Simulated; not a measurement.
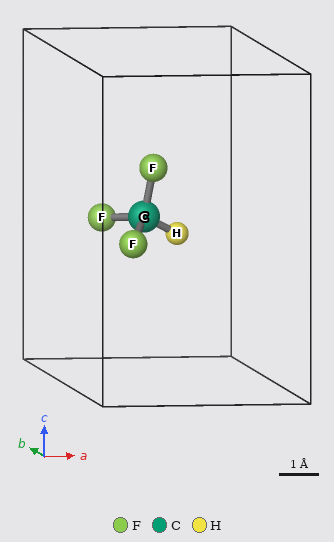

**Figure 1.** The structure as given in the input (ball-and-stick view of the cell of the calculation, with the vacuum cut short, seen slightly off an axis).

**Single-point calculation, with input and output: CHF$_{3}$**

CHF$_{3}$ (molecule in a box, 5 atoms in the cell), computed with DFT PBE+D3(BJ), scalar-relativistic, plane waves, PAW, no spin polarisation.

The structure derives from an entry of the Crystallography Open Database. It belongs to a series of runs on one base structure; here: the molecular layer at its places in the relaxed adsorbed structure. Figures and captions count atoms from 1; the log counts them from 0 in places.

## The input
```yaml
crystal:
  lattice:
    - [5.4216946106, 0.0, 0.0]
    - [-1.8072315369, 5.1116226996, 0.0]
    - [0.0, 0.0, 24.2698951124]
  atoms:
    - { symbol: F, position: [0.2541062122, 0.2808860763, 0.6399292963] }
    - { symbol: C, position: [0.3988369501, 0.524558505, 0.6571936133] }
    - { symbol: F, position: [0.4403337854, 0.5151108824, 0.7115792504] }
    - { symbol: F, position: [0.2571789692, 0.6846239128, 0.6482593326] }
    - { symbol: H, position: [0.5844228821, 0.5939678131, 0.6342547064] }
basis:
  ecutwfc: 420
kpoints:
  mp_grid: { grid: [4, 4, 1] }
hamiltonian:
  xc: pbe
  dispersion: d3bj
scf:
  occupations: { method: gaussian, width: 0.1 }
output:
  forces: true
  eigenvalues: true
  write_density: true
  volumetric_format: npy
efield:
  axis: 3
  dipole_correction: true
  ramp_width: 0.04
```

Run as:
```bash
dft run input.yaml --threads 4 --pin off --max-ram 10240MiB --backend cpu --events-out ev --progress --plain --runs-dir out
```

## Output
```
Engine: dft, x86_64-unknown-linux-gnu
Pseudopotentials: kind: paw
Pseudopotential: F, paw, valence charge 7, recommended cutoff 420 eV (normal), F.paw
Pseudopotential: C, paw, valence charge 4, recommended cutoff 420 eV (normal), C.paw
Pseudopotential: H, paw, valence charge 1, recommended cutoff 420 eV (normal), H.paw
Functional definition: PBE
  parameter kappa = 0.804
  parameter beta = 0.06672455060314922
  exchange = pbe_x(kappa = kappa, mu = beta*pi^2/3)
  correlation = pbe_c(beta = beta)
Crystal: 5 atoms, lattice volume = 672.608 Å³
Basis set: ecut = 420 eV, 13069 PW (Γ), exchange–correlation on 80×80×360 points (8 copies of the dense FFT grid, shifted against one another)
Bands: 18, of which v1, the nominal top of the filled ones, is band 13 counted from 1 (12 counted from 0)
Symmetry: 1 space group operations
Space group: P1 (ITA 1), of the structure as read, at distance tolerance 8.8e-5 Å
k-points: 10 of 16 (time reversal used)
Non-local potential: F, projectors of the file, l = 0: 2, l = 1: 2, l = 2: 1
Non-local potential: C, projectors of the file, l = 0: 2, l = 1: 2, l = 2: 1
Non-local potential: H, projectors of the file, l = 0: 2, l = 1: 1
PAW form: soft (Blöchl's): semilocal exchange-correlation on the pseudo side does not see the compensation charge
PAW one-centre angular grid: F, 110 points (default); XC on 64 Gauss nodes
PAW one-centre angular grid: C, 110 points (default); XC on 64 Gauss nodes
PAW one-centre angular grid: H, 110 points (default); XC on 64 Gauss nodes
Initial density: superposition of atomic densities (neutral atoms: chi_scale 0, normalization atom), corrected by the library's trained network
Initial wavefunctions: pseudopotential atomic-orbital guess
Functional: x = pbe(κ = 0.804, μ = 0.2195149727645171), c = pbe(β = 0.06672455060314922)
SCF iter   1: F=—  HF=-2690.874724 eV  |F-HF|=—  |Δ(HF+E_count)|=         —  Δρ=1.77e-3  dr2=2.13e-2  ethr=1.77e-3  p=-0.090 e·Å  D=-2.41e-2 V/Å  ΔV_dip=0.59 eV  dr2_dipole=2.62e-4  V_vac-E_F(+/−)=5.89/5.31 eV  ⟨swp⟩=7.0  Hψ=1135  notcnv=0
efield: sawtooth ramp at fractional position 0.1529 (placed from the atoms, in the widest stretch of the axis that holds none; the zero of the levels goes with the place), width 0.0400; the density the first Hamiltonian is built on has a dipole p = -0.090 e·Å; the dipole correction subtracts the counter field D = -2.41e-2 V/Å, which shifts the + side's vacuum level by +0.59 eV against the − side's; the planar-averaged density in the ramp window peaks in size at 7.3e-7 e/Å³
preconditioner: auto → Resta (q_TF=auto, 1.586 Å⁻¹)  ε∞=1.2  [insulator: Δε(μ)=8.458 eV  Ē_g=13.090 eV  σ=0.100 eV  W_gap=1.00  n_scr=50 (ndim 8)  ℏωp=6.4 eV  f_vac=0.866  D(μ)=0.00/eV (n_scr^D=0)  ε∞_Penn≈1.2  vacuum switching on, ρ_ref=1.2e-2 e/Å³]
SCF iter   2: F=—  HF=-2690.870633 eV  |F-HF|=—  |Δ(HF+E_count)|=   4.09e-3  Δρ=9.42e-4  dr2=3.06e-3  ethr=8.20e-5  p=-0.110 e·Å  D=-2.96e-2 V/Å  ΔV_dip=0.72 eV  dr2_dipole=3.81e-5  V_vac-E_F(+/−)=5.84/5.12 eV  ⟨swp⟩=2.0  Hψ=391  notcnv=0  defer=5
SCF iter   3: F=—  HF=-2690.870718 eV  |F-HF|=—  |Δ(HF+E_count)|=   8.46e-5  Δρ=3.14e-4  dr2=5.82e-4  ethr=1.18e-5  p=-0.118 e·Å  D=-3.16e-2 V/Å  ΔV_dip=0.77 eV  dr2_dipole=7.28e-6  V_vac-E_F(+/−)=5.83/5.06 eV  ⟨swp⟩=2.0  Hψ=271  notcnv=0  defer=5
SCF iter   4: F=—  HF=-2690.871085 eV  |F-HF|=—  |Δ(HF+E_count)|=   3.67e-4  Δρ=1.01e-4  dr2=7.97e-5  ethr=2.24e-6  p=-0.122 e·Å  D=-3.28e-2 V/Å  ΔV_dip=0.80 eV  dr2_dipole=1.40e-6  V_vac-E_F(+/−)=5.81/5.01 eV  ⟨swp⟩=2.8  Hψ=334  notcnv=0  defer=5
SCF iter   5: F=—  HF=-2690.871201 eV  |F-HF|=—  |Δ(HF+E_count)|=   1.16e-4  Δρ=2.27e-5  dr2=2.94e-6  ethr=3.07e-7  p=-0.124 e·Å  D=-3.33e-2 V/Å  ΔV_dip=0.81 eV  dr2_dipole=2.40e-8  V_vac-E_F(+/−)=5.80/4.99 eV  ⟨swp⟩=2.0  Hψ=292  notcnv=0  defer=10
SCF iter   6: F=—  HF=-2690.871212 eV  |F-HF|=—  |Δ(HF+E_count)|=   1.09e-5  Δρ=1.19e-5  dr2=6.14e-7  ethr=1.13e-8  p=-0.124 e·Å  D=-3.34e-2 V/Å  ΔV_dip=0.81 eV  dr2_dipole=4.70e-9  V_vac-E_F(+/−)=5.79/4.98 eV  ⟨swp⟩=2.0  Hψ=275  notcnv=0  defer=10
SCF iter   7: F=-2690.871212 eV  HF=-2690.871212 eV  |F-HF|=3.29e-8  |Δ(HF+E_count)|=   1.03e-7  Δρ=2.50e-6  dr2=2.11e-8  ethr=3.85e-10  p=-0.124 e·Å  D=-3.35e-2 V/Å  ΔV_dip=0.81 eV  dr2_dipole=5.66e-11  V_vac-E_F(+/−)=5.79/4.98 eV  ⟨swp⟩=14.3  Hψ=1275  notcnv=0
SCF 1 converged in 7 iterations: F = -2690.871212 eV  dr2 = 2.11e-8
  greatest PAW one-centre occupation: 0.933 electrons in one spin orbital (limit 2), on the F atom at site 2 (counted from 0), in its partial waves of l = 0
```

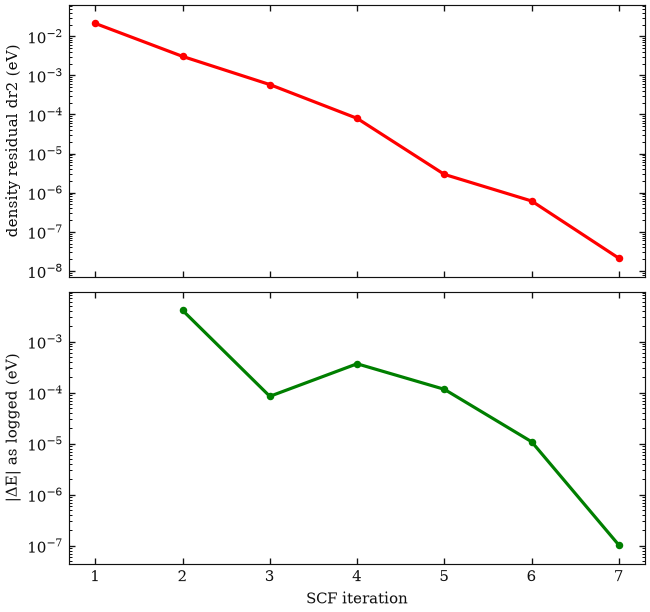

**Figure 2.** Convergence of the self-consistent field: density residual dr2 and size of the energy change against the SCF iteration. The residual falls at every step.

```
SCF converged after 7 iterations
Free energy (F): -2690.871212 eV
Harris-Foulkes:  -2690.871212 eV  (|F-HF|=3.29e-8)
Internal energy: -2690.871212 eV  (E = F + TS)
E sigma→0 (E₀):  -2690.871212 eV
Fermi energy:    -4.792846 eV
Dipole field:    D = -0.033458 V/Å  (p = -0.124366 e·Å, saw-weighted, corrected)
Work function:   Φ+ = 5.7903 eV   Φ− = 4.9783 eV
Levels:          The Fermi level and band energies are counted from a zero that moves with the ramp; work functions are not
--- Per-component energies (eV) ---
  E_band       = -425.653115
  E_kinetic    = 718.578791
  E_local      = -10390.024399  (includes V_loc(G=0)·N_el)
  E_nonlocal   = 247.584102
  E_hartree    = 4788.342361
  E_xc         = -293.032453
  E_vxc        = -373.529661  (∫ρ·V_xc dr)
  E_paw        = -700.695271  (= ΣΔE_a)
  E_vpaw       = -204.768647  (= ΣTr[D̂ρ^β])
  E_aug_tail   = 0.004770  (compensation charges beyond the density's cutoff)
  E_efield     = 0.002081  (sawtooth field / dipole correction)
  E_vefield    = -0.186208  (∫n·V_field dr)
  E_ewald      = 2938.430381
  E_disp       = -0.061574  (pairwise vdW)
  E_smearing   = -0.000000  (= −TS)
  E_closure    = 0.000000  (closes the sum)
  Σ components = -2690.871212   (vs F -2690.871212, Δ=0.00e0)
--- Forces (eV/Å), atoms counted from 1 ---
  atom   1  F      0.04625826     0.10787328     0.02688994
  atom   2  C     -0.09909402    -0.14568428    -0.11112779
  atom   3  F      0.02537742     0.02613861    -0.00243377
  atom   4  F      0.03897015     0.00229972     0.00669569
  atom   5  H     -0.01145499     0.00941449     0.07998637
  max |Σ_I F_I| component: 5.68e-5 eV/Å
--- Band table (eV; the first three rows and the last of 10) ---
  k-point 0: bands = ["-32.5786", "-30.4048", "-30.3157", "-17.4071", "-14.3579", "-14.1627", "-14.0972", "-10.8017", "-10.7163", "-9.8687", "-9.7826", "-9.2438", "-9.0702", "-0.5949", "0.2371", "0.5082", "1.1847", "1.3092"]
  k-point 1: bands = ["-32.5758", "-30.4036", "-30.3222", "-17.3859", "-14.3418", "-14.1655", "-14.0993", "-10.7876", "-10.7381", "-9.8743", "-9.8331", "-9.2739", "-9.0528", "-0.3121", "0.5664", "0.8550", "1.4817", "1.5776"]
  k-point 2: bands = ["-32.5731", "-30.4021", "-30.3289", "-17.3644", "-14.3242", "-14.1741", "-14.0959", "-10.7772", "-10.7553", "-9.9269", "-9.8409", "-9.2998", "-9.0356", "0.2918", "0.7344", "1.4372", "1.6905", "1.8773"]
  k-point 9: bands = ["-32.5726", "-30.4026", "-30.3288", "-17.3744", "-14.3285", "-14.1766", "-14.0947", "-10.7762", "-10.7519", "-9.9233", "-9.8387", "-9.3008", "-8.9909", "0.6118", "1.1142", "1.7101", "2.1296", "2.2548"]
```

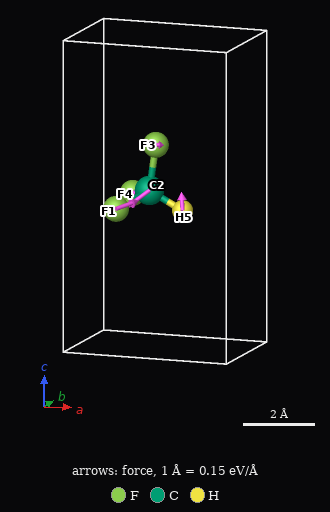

**Figure 3.** Forces on the atoms as pink arrows (ball-and-stick view of the cell of the calculation, with the vacuum cut short, seen slightly off an axis; atoms are numbered from 1 in the order of the input). The largest act on C2 (0.21 eV/Å); F1 (0.12 eV/Å); H5 (0.08 eV/Å). The geometry is not a stationary point of this energy.

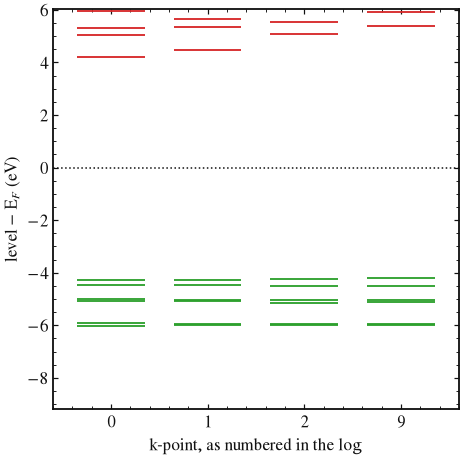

**Figure 4.** Kohn–Sham levels near the Fermi level (dotted) at the few k-points that the log prints; levels within 0.02 eV of each other stand side by side. Among these points the highest filled and lowest empty levels are 8.40 eV apart, which is the gap on the mesh.

## Summary

- outcome: converged
- electrons treated: 26
- free energy: −2690.8712 eV
- Fermi energy: −4.793 eV
- gap on the k-point mesh: 8.40 eV
- largest force (length of the vector): 0.208 eV/Å
- hardware: 4 threads of Intel Xeon @ 2.50GHz (Skylake/Cascade Lake), 189 GiB of memory available, shared host
- wall time: 16 s (CPU time 36 s)
- peak memory: 0.84 GiB
